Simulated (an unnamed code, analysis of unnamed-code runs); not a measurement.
# A defect in a sheet: V_Cl in monolayer HfNCl, part 2 of 3

Question: what does V_Cl cost in monolayer HfNCl, which spin state does it take, and where do its states lie against the vacuum level? Model: a cell of 54 host atoms with 1 Cl taken out, with vacuum above and below.

unnamed code; plane-wave PAW DFT, PBEsol; supercells relaxed in a periodic cell with vacuum, the primitive cell and the final single points with the Coulomb interaction cut along the normal.

So far. Step 4 (Band edges against the vacuum level): The band edges were searched for over the zone, on the density of this mesh. The valence top lies 6.67 eV and the conduction bottom 4.33 eV below the vacuum level: a gap of 2.34 eV.

## 5. Relaxing the neutral defect

Level of this step: plane-wave PAW DFT, PBEsol, fully periodic cell with vacuum; relaxation of a defect in a monolayer at fixed charge, a uniform background where charged (unnamed code).

Atoms start from random displacements, so no symmetry is imposed. The relaxation runs in a plain periodic cell, 20 Å high against 39 Å with the cut-off, with 14 Å between the perfect sheet and its image; that is cheaper, but a defect with a dipole feels the field of its images there. The electron count is odd, and the moment is held at 1 μB.

The input, q0_M1.relax/input.yaml:

```yaml
crystal:
  lattice:
    - [10.67511896, -8.6e-07, 0.0]
    - [-5.33755873, 9.24492464, 0.0]
    - [0.0, 0.0, 20.0]
  atoms:
    - { symbol: Hf, position: [0.11111111, 0.22222222, 0.56479855] }
    - { symbol: Hf, position: [0.22222222, 0.11111111, 0.43520145] }
    - { symbol: "N", position: [0.11111111, 0.22222222, 0.45732565] }
    - { symbol: "N", position: [0.22222222, 0.11111111, 0.54267435] }
    - { symbol: Cl, position: [0.33333333, 0.0, 0.34571476] }
    - { symbol: Cl, position: [0.33333333, 0.0, 0.65428524] }
    - { symbol: Hf, position: [0.11111111, 0.55555556, 0.56479855] }
    - { symbol: Hf, position: [0.22222222, 0.44444444, 0.43520145] }
    - { symbol: "N", position: [0.11111111, 0.55555556, 0.45732565] }
    - { symbol: "N", position: [0.22222222, 0.44444444, 0.54267435] }
    - { symbol: Cl, position: [0.33333333, 0.33333333, 0.34571476] }
    - { symbol: Cl, position: [0.33333333, 0.33333333, 0.65428524] }
    - { symbol: Hf, position: [0.11111111, 0.88888889, 0.56479855] }
    - { symbol: Hf, position: [0.22222222, 0.77777778, 0.43520145] }
    - { symbol: "N", position: [0.11111111, 0.88888889, 0.45732565] }
    - { symbol: "N", position: [0.22222222, 0.77777778, 0.54267435] }
    - { symbol: Cl, position: [0.33333333, 0.66666667, 0.34571476] }
    - { symbol: Cl, position: [0.33333333, 0.66666667, 0.65428524] }
    - { symbol: Hf, position: [0.44444444, 0.22222222, 0.56479855] }
    - { symbol: Hf, position: [0.55555556, 0.11111111, 0.43520145] }
    - { symbol: "N", position: [0.44444444, 0.22222222, 0.45732565] }
    - { symbol: "N", position: [0.55555556, 0.11111111, 0.54267435] }
    - { symbol: Cl, position: [0.66666667, 0.0, 0.34571476] }
    - { symbol: Cl, position: [0.66666667, 0.0, 0.65428524] }
    - { symbol: Hf, position: [0.44444444, 0.55555556, 0.56479855] }
    - { symbol: Hf, position: [0.55555556, 0.44444444, 0.43520145] }
    - { symbol: "N", position: [0.44444444, 0.55555556, 0.45732565] }
    - { symbol: "N", position: [0.55555556, 0.44444444, 0.54267435] }
    - { symbol: Cl, position: [0.66666667, 0.33333333, 0.34571476] }
    - { symbol: Cl, position: [0.66666667, 0.33333333, 0.65428524] }
    - { symbol: Hf, position: [0.44444444, 0.88888889, 0.56479855] }
    - { symbol: Hf, position: [0.55555556, 0.77777778, 0.43520145] }
    - { symbol: "N", position: [0.44444444, 0.88888889, 0.45732565] }
    - { symbol: "N", position: [0.55555556, 0.77777778, 0.54267435] }
    - { symbol: Cl, position: [0.66666667, 0.66666667, 0.65428524] }
    - { symbol: Hf, position: [0.77777778, 0.22222222, 0.56479855] }
    - { symbol: Hf, position: [0.88888889, 0.11111111, 0.43520145] }
    - { symbol: "N", position: [0.77777778, 0.22222222, 0.45732565] }
    - { symbol: "N", position: [0.88888889, 0.11111111, 0.54267435] }
    - { symbol: Cl, position: [1.0, 0.0, 0.34571476] }
    - { symbol: Cl, position: [1.0, 0.0, 0.65428524] }
    - { symbol: Hf, position: [0.77777778, 0.55555556, 0.56479855] }
    - { symbol: Hf, position: [0.88888889, 0.44444444, 0.43520145] }
    - { symbol: "N", position: [0.77777778, 0.55555556, 0.45732565] }
    - { symbol: "N", position: [0.88888889, 0.44444444, 0.54267435] }
    - { symbol: Cl, position: [1.0, 0.33333333, 0.34571476] }
    - { symbol: Cl, position: [1.0, 0.33333333, 0.65428524] }
    - { symbol: Hf, position: [0.77777778, 0.88888889, 0.56479855] }
    - { symbol: Hf, position: [0.88888889, 0.77777778, 0.43520145] }
    - { symbol: "N", position: [0.77777778, 0.88888889, 0.45732565] }
    - { symbol: "N", position: [0.88888889, 0.77777778, 0.54267435] }
    - { symbol: Cl, position: [1.0, 0.66666667, 0.34571476] }
    - { symbol: Cl, position: [1.0, 0.66666667, 0.65428524] }
basis:
  ecutwfc: 420
  xc_grid: 2
hamiltonian:
  xc: pbesol
kpoints:
  mp_grid: { grid: [1, 1, 1] }
magnetization:
  spin_polarized: true
  initial_magnetization: 1
  spin_locking: { lock_magnetization: hard }
scf:
  occupations: { method: fixed }
  max_iter: 100
output:
  forces: true
relax:
  f_tol: 0.03
  max_steps: 80
  random_displacement: { amplitude: 0.05, seed: 7251 }
```

Started as:

```
dft run input.yaml --threads 4 --pin off --max-ram 10362MiB --backend cpu --events-out ev --progress --plain --runs-dir out
```

Numbers of over 12 decimals in the logs are rounded to 6 here.

The program printed:

```text
[...]
Crystal: 53 atoms, lattice volume = 1973.813 Å³
Basis set: ecut = 420 eV, 38569 PW (Γ), exchange–correlation on 144×144×270 points (8 copies of the dense FFT grid, shifted against one another)
Bands: 407, of which v1, the nominal top of the filled ones, is band 339 counted from 1 (338 counted from 0)
Symmetry: 1 space group operations
k-points: 1
[...]
Starting moments: Σ|m| = 1 μB on 53 of 53 sites
[...]
SCF iter   1: F=—  HF=-305772.091548 eV  |F-HF|=—  |Δ(HF+E_count)|=         —  Δρ=4.60e-2 (↑4.57e-2 ↓4.60e-2)  dr2=2.44e2  dr2_m=1.39e-2  M=1.000 μB ∫|m|=1.015 μB  β_m=0.30  ethr=3.10e-3  ⟨swp⟩=5.0  Hψ=2586  notcnv=0  defer=122
[...]
spin=Collinear: Resta preconditioning applied to the charge; magnetization (m = ρ↑ − ρ↓) channel mixes plain (no charge-response kernel on spin).
SCF iter   2: F=—  HF=-305715.791994 eV  |F-HF|=—  |Δ(HF+E_count)|=    5.63e1  Δρ=1.52e-2 (↑1.49e-2 ↓1.52e-2)  dr2=2.53e1  dr2_m=1.91e-2  M=1.000 μB ∫|m|=1.018 μB  β_m=0.36  ethr=3.10e-3  ⟨swp⟩=3.5  Hψ=1643  notcnv=0  defer=133
[...]
SCF iter  10: F=-305709.688132 eV  HF=-305709.688137 eV  |F-HF|=4.55e-6  |Δ(HF+E_count)|=   5.46e-6  Δρ=7.88e-6 (↑7.22e-6 ↓7.88e-6)  dr2=5.90e-6  dr2_m=8.15e-8  M=1.000 μB ∫|m|=1.097 μB  ethr=2.20e-9  ⟨swp⟩=4.0  Hψ=2512  notcnv=0
SCF 1 converged in 10 iterations: F = -305709.688132 eV  dr2 = 5.90e-6
[...]
relax step   1: F+E_penalty+E_count = -305709.68813214 eV  Δ(F+E_penalty+E_count) = +0.000e0 eV  max|allowed force component| = 1.592e0 eV/Å  Δτ_max = 0.0000 Å  (10 SCF iters, dr2 threshold 2.25e-5 eV, accepted)
[...]
relax step   2: F+E_penalty+E_count = -305710.28833817 eV  Δ(F+E_penalty+E_count) = -6.002e-1 eV  max|allowed force component| = 7.220e-1 eV/Å  Δτ_max = 0.1781 Å  (8 SCF iters, dr2 threshold 1.00e-4 eV, accepted)
relax step   3: F+E_penalty+E_count = -305710.78425480 eV  Δ(F+E_penalty+E_count) = -4.959e-1 eV  max|allowed force component| = 9.372e-1 eV/Å  Δτ_max = 0.2000 Å  (8 SCF iters, dr2 threshold 3.26e-5 eV, accepted)
relax step   4: F+E_penalty+E_count = -305710.89355270 eV  Δ(F+E_penalty+E_count) = -1.093e-1 eV  max|allowed force component| = 2.784e-1 eV/Å  Δτ_max = 0.1280 Å  (8 SCF iters, dr2 threshold 1.00e-4 eV, accepted)
relax step   5: F+E_penalty+E_count = -305710.81515776 eV  Δ(F+E_penalty+E_count) = +7.839e-2 eV  max|allowed force component| = 6.603e-1 eV/Å  Δτ_max = 0.0666 Å  (9 SCF iters, dr2 threshold 6.84e-6 eV, rejected (line search))
relax step   6: F+E_penalty+E_count = -305710.92867694 eV  Δ(F+E_penalty+E_count) = -3.512e-2 eV  max|allowed force component| = 8.427e-2 eV/Å  Δτ_max = 0.0181 Å  (11 SCF iters, accepted)
relax step   7: F+E_penalty+E_count = -305710.93183969 eV  Δ(F+E_penalty+E_count) = -3.163e-3 eV  max|allowed force component| = 4.434e-2 eV/Å  Δτ_max = 0.0129 Å  (10 SCF iters, accepted)
relax step   8: F+E_penalty+E_count = -305710.93301816 eV  Δ(F+E_penalty+E_count) = -1.178e-3 eV  max|allowed force component| = 2.096e-2 eV/Å  Δτ_max = 0.0057 Å  (8 SCF iters, accepted)
relax step   9: F+E_penalty+E_count = -305710.93318219 eV  Δ(F+E_penalty+E_count) = -1.640e-4 eV  max|allowed force component| = 7.658e-3 eV/Å  Δτ_max = 0.0017 Å  (6 SCF iters, accepted)
relax step  10: F+E_penalty+E_count = -305710.93322379 eV  Δ(F+E_penalty+E_count) = -4.159e-5 eV  max|allowed force component| = 3.546e-3 eV/Å  Δτ_max = 0.0011 Å  (6 SCF iters, accepted)
relax step  11: F+E_penalty+E_count = -305710.93323408 eV  Δ(F+E_penalty+E_count) = -1.029e-5 eV  max|allowed force component| = 4.236e-3 eV/Å  Δτ_max = 0.0002 Å  (6 SCF iters, accepted)
relax step  12: F+E_penalty+E_count = -305710.93328820 eV  Δ(F+E_penalty+E_count) = -5.412e-5 eV  max|allowed force component| = 1.017e-2 eV/Å  Δτ_max = 0.0014 Å  (7 SCF iters, accepted)
relax step  13: F+E_penalty+E_count = -305710.85878085 eV  Δ(F+E_penalty+E_count) = +7.451e-2 eV  max|allowed force component| = 5.333e-1 eV/Å  Δτ_max = 0.0459 Å  (11 SCF iters, rejected (line search))
relax step  14: F+E_penalty+E_count = -305710.93331592 eV  Δ(F+E_penalty+E_count) = -2.772e-5 eV  max|allowed force component| = 1.178e-2 eV/Å  Δτ_max = 0.0005 Å  (11 SCF iters, accepted)
relax step  15: F+E_penalty+E_count = -305710.93335194 eV  Δ(F+E_penalty+E_count) = -3.602e-5 eV  max|allowed force component| = 1.387e-2 eV/Å  Δτ_max = 0.0005 Å  (6 SCF iters, accepted)
relax step  16: F+E_penalty+E_count = -305710.93340460 eV  Δ(F+E_penalty+E_count) = -5.266e-5 eV  max|allowed force component| = 1.670e-2 eV/Å  Δτ_max = 0.0006 Å  (6 SCF iters, accepted)
relax step  17: F+E_penalty+E_count = -305710.93348783 eV  Δ(F+E_penalty+E_count) = -8.323e-5 eV  max|allowed force component| = 2.075e-2 eV/Å  Δτ_max = 0.0008 Å  (7 SCF iters, accepted)
relax step  18: F+E_penalty+E_count = -305710.93421481 eV  Δ(F+E_penalty+E_count) = -7.270e-4 eV  max|allowed force component| = 4.078e-2 eV/Å  Δτ_max = 0.0036 Å  (8 SCF iters, accepted)
relax step  19: F+E_penalty+E_count = -305710.93713246 eV  Δ(F+E_penalty+E_count) = -2.918e-3 eV  max|allowed force component| = 9.089e-2 eV/Å  Δτ_max = 0.0067 Å  (7 SCF iters, dr2 threshold 1.66e-6 eV, accepted)
relax step  20: F+E_penalty+E_count = -305710.94600827 eV  Δ(F+E_penalty+E_count) = -8.876e-3 eV  max|allowed force component| = 1.704e-1 eV/Å  Δτ_max = 0.0078 Å  (7 SCF iters, dr2 threshold 8.26e-6 eV, accepted)
relax step  21: F+E_penalty+E_count = -305710.96175746 eV  Δ(F+E_penalty+E_count) = -1.575e-2 eV  max|allowed force component| = 2.727e-1 eV/Å  Δτ_max = 0.0119 Å  (7 SCF iters, dr2 threshold 2.90e-5 eV, accepted)
relax step  22: F+E_penalty+E_count = -305710.87626860 eV  Δ(F+E_penalty+E_count) = +8.549e-2 eV  max|allowed force component| = 4.294e-1 eV/Å  Δτ_max = 0.0369 Å  (7 SCF iters, dr2 threshold 7.43e-5 eV, rejected (line search))
relax step  23: F+E_penalty+E_count = -305710.98386768 eV  Δ(F+E_penalty+E_count) = -2.211e-2 eV  max|allowed force component| = 2.297e-1 eV/Å  Δτ_max = 0.0110 Å  (10 SCF iters, accepted)
relax step  24: F+E_penalty+E_count = -305710.98359819 eV  Δ(F+E_penalty+E_count) = +2.695e-4 eV  max|allowed force component| = 2.698e-1 eV/Å  Δτ_max = 0.0481 Å  (7 SCF iters, dr2 threshold 3.75e-5 eV, rejected (line search))
relax step  25: F+E_penalty+E_count = -305711.00431091 eV  Δ(F+E_penalty+E_count) = -2.044e-2 eV  max|allowed force component| = 7.145e-2 eV/Å  Δτ_max = 0.0241 Å  (9 SCF iters, accepted)
relax step  26: F+E_penalty+E_count = -305711.00296756 eV  Δ(F+E_penalty+E_count) = +1.343e-3 eV  max|allowed force component| = 1.465e-1 eV/Å  Δτ_max = 0.0268 Å  (9 SCF iters, rejected (line search))
[...]
relax step  27: F+E_penalty+E_count = -305711.00942476 eV  Δ(F+E_penalty+E_count) = -5.114e-3 eV  max|allowed force component| = 1.785e-2 eV/Å  Δτ_max = 0.0131 Å  (9 SCF iters, accepted)
SCF converged after 9 iterations
Stability checked in part: among states of this total moment the steps that led to this state did not find it unstable. No probe was made; neither looks for a lower state of another moment (fixed_total_moment; see scf.lower_state_search)
Magnetization: 1.0000 μB (339.0000 up, 338.0000 down)
Absolute magnetization: 1.0842 μB (∫|ρ↑−ρ↓|, with the PAW one-centre terms)
[...]
Per-site moments (μB) at R_I (Å): [(0.012101, 0.861448), (0.015210, 0.856510), (0.00234539, 0.864978), [... 50 left out ...]
Free energy (F): -305711.009425 eV
[...]
Internal energy: -305711.009425 eV  (E = F + TS)
E sigma→0 (E₀):  -305711.009425 eV
Fermi energy:    3.252137 (↑ 3.252137, ↓ 1.218345) eV
[...]
--- Forces (eV/Å), atoms counted from 1 ---
  atom   1  Hf     0.01143855    -0.01051126     0.00224087
  atom   2  Hf     0.00737758    -0.01080248     0.01784594
  [... 20 atoms left out ...]
  atom  23  Cl    -0.00534185    -0.00468143     0.00287979
  [... 2 atoms left out ...]
  atom  26  Hf     0.00965444    -0.00245887     0.00092019
  atom  27  N     -0.00373120    -0.00196295    -0.00364515
  [... 1 atom left out ...]
  atom  29  Cl    -0.00488183    -0.00310220     0.00146513
  [... 2 atoms left out ...]
  atom  32  Hf    -0.01111543    -0.00779853     0.00568302
  [... 7 atoms left out ...]
  atom  40  Cl     0.00423059    -0.01091134     0.00068038
  [... 3 atoms left out ...]
  atom  44  N      0.00421820    -0.00306902    -0.00697250
  [... 4 atoms left out ...]
  atom  49  Hf    -0.00097201     0.01119458    -0.00211364
  atom  50  N      0.00242201     0.00477150    -0.00315562
  [... 1 atom left out ...]
  atom  52  Cl    -0.00083267     0.01109013     0.00432514
  [... 1 atom left out ...]
  max |Σ_I F_I| component: 2.53e-5 eV/Å
--- Relaxed structure (27 steps of the walk, 22 accepted, 0 SCFs on fresh bases) ---
  F+E_penalty+E_count = -305711.00942476 eV   max|allowed force component| = 1.785e-2 eV/Å
  atoms:
    - { symbol: Hf, position: [0.112489, 0.223215, 0.562977] }
    - { symbol: Hf, position: [0.223561, 0.112828, 0.436341] }
    [... 20 atoms left out ...]
    - { symbol: Cl, position: [0.664588, -0.004149, 0.345321] }
    [... 2 atoms left out ...]
    - { symbol: Hf, position: [0.550556, 0.435843, 0.439265] }
    - { symbol: N, position: [0.454501, 0.561866, 0.453425] }
    [... 1 atom left out ...]
    - { symbol: Cl, position: [0.664479, 0.334840, 0.345887] }
    [... 2 atoms left out ...]
    - { symbol: Hf, position: [0.552748, 0.783283, 0.439223] }
    [... 7 atoms left out ...]
    - { symbol: Cl, position: [0.999244, -0.003613, 0.345906] }
    [... 3 atoms left out ...]
    - { symbol: N, position: [0.771952, 0.559018, 0.453478] }
    [... 4 atoms left out ...]
    - { symbol: Hf, position: [0.897971, 0.781080, 0.439281] }
    - { symbol: N, position: [0.774823, 0.879333, 0.453424] }
    [... 1 atom left out ...]
    - { symbol: Cl, position: [0.998586, 0.669143, 0.345322] }
    [... 1 atom left out ...]
```

It took 28 min on 4 threads of Arm Neoverse N1, shared host; peak memory 4.1 GiB; 1.9 h of CPU time.

In the next tables energies count from the displaced start, and moves from the positions in the input.

Step by step (22 of 27):

```
step  energy less that of the first step (eV)  largest force component (eV/Å)
   1                                   0.0000                          1.5916
   2                                  -0.6002                          0.7220
   3                                  -1.0961                          0.9372
   5                                  -1.1270                          0.6603
   6                                  -1.2405                          0.0843
   7                                  -1.2437                          0.0443
   8                                  -1.2449                          0.0210
  10                                  -1.2451                          0.0035
  11                                  -1.2451                          0.0042
  12                                  -1.2452                          0.0102
  13                                  -1.1706                          0.5333
  15                                  -1.2452                          0.0139
  16                                  -1.2453                          0.0167
  17                                  -1.2454                          0.0208
  18                                  -1.2461                          0.0408
  20                                  -1.2579                          0.1704
  21                                  -1.2736                          0.2727
  22                                  -1.1881                          0.4294
  23                                  -1.2957                          0.2297
  25                                  -1.3162                          0.0714
  26                                  -1.3148                          0.1465
  27                                  -1.3213                          0.0178
```

Relaxation steps 5, 13, 22, 24, 26 were tried and not accepted.

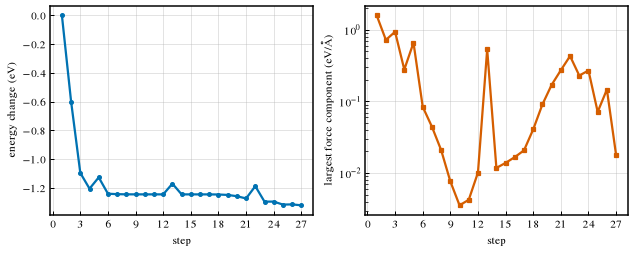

Energy and largest force along the relaxation.

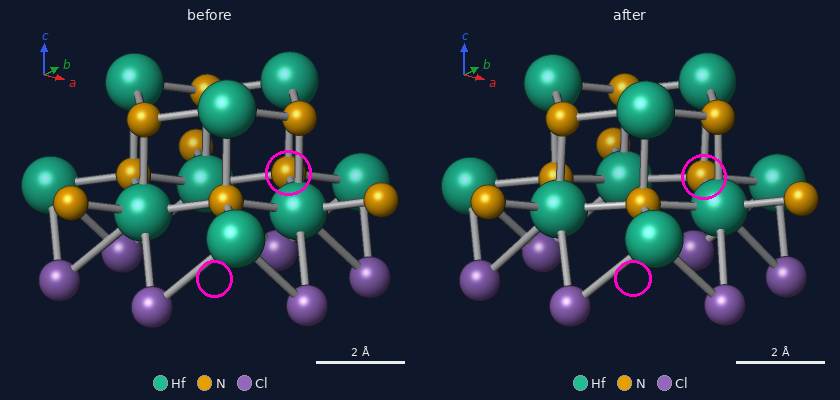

Before and after: the atoms that start within 5 Å of the centre. N50, which moves most, is ringed if it is among them. A ring with no atom in it marks the empty centre.

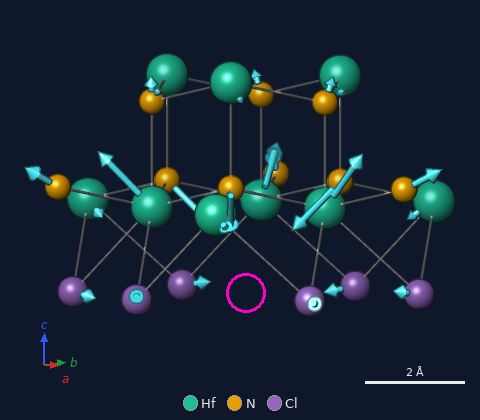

Displacements in the relaxation from the typed sites near the centre, exaggerated, the mean shift taken out; the longest in the cell stands for 0.12 Å. A ring marks the centre wherever it is empty.

The atoms that moved most (Å, from the sites as typed, ahead of the random displacement, the mean shift of all atoms taken out):

```
atom      dx      dy      dz  length
 N50   0.015  -0.089  -0.077   0.119
 N27   0.069   0.058  -0.077   0.119
 N44  -0.085   0.031  -0.076   0.118
Hf49   0.075   0.030   0.082   0.115
Hf26  -0.012  -0.080   0.082   0.115
Hf32  -0.064   0.050   0.081   0.115
 N21   0.016  -0.058   0.030   0.068
 N33  -0.058   0.015   0.031   0.068
```

The atoms nearest to the centre after the run:

```
atom  distance (Å)
Hf32         2.835
Hf26         2.838
Hf49         2.842
 N27         2.913
 N50         2.917
 N44         2.919
Cl23         3.525
Cl11         3.526
Cl17         3.527
Cl52         3.530
Cl29         3.531
Cl40         3.535
```

With the common shift of the atoms taken out, the largest displacement is 0.12 Å, and the sheet with its defect is 0.03 Å thicker than the perfect one.

[end of part 2 of 3]

[Logs are printed without paths, hosts, clocks, repeated set-up lines and the standing remarks that a program may print on its own settings, such as how far it seeks lower states.]

[Hosts, paths, dates, database ids (printed as entryN), source tags and the programs' standing remarks are cut or masked in the printed files.]

[Maps of the electrostatic potential energy from the unnamed code leave out the sawtooth potential of an applied field or a dipole correction, so their vacuum need not be flat.]
